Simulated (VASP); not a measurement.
# Electronic density of states of InSe

InSe (space group P6₃/mmc, No. 194), with a = 4.027 Å and c = 17.197 Å. Computed with SCAN in VASP (11 × 11 × 3 k-points). The cell was relaxed with SCAN. Zero is the top of the valence band.

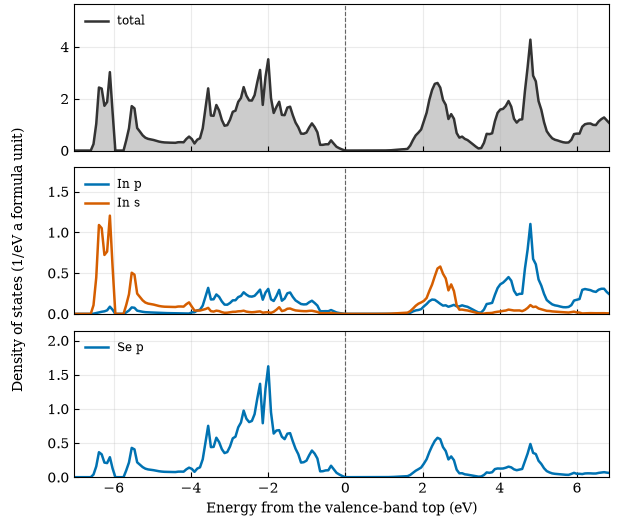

A gap of 0.83 eV parts the filled from the empty states on this mesh. The filled states reach without a break from zero down to about −5.7 eV and hold 6 electrons a formula unit; taken together they are mainly Se p (about 35 %). Below them, between −6.5 and −6.0 eV, lie states for 1 electron: mainly In s (about 40 %). The run's other 12 electrons a formula unit lie deeper. Gaps from SCAN tend to be too small. Just above the gap the states are so sparse that the curve seems empty up to about 1.3 eV. The curves by orbital and the shares of the total count only what lies inside spheres round the atoms; the rest lies between them. The run leaves out spin–orbit coupling, which for In splits and shifts bands noticeably. Whether InSe takes this structure at room conditions isn't tested here.

Cost of the run (VASP, SCF and DOS, SCAN, InSe, 8 atoms, k-mesh 11×11×3, cutoff 400 eV): 4.2 min of wall time on 4 MPI ranks of Intel Xeon 6975P-C (Granite Rapids), shared host.
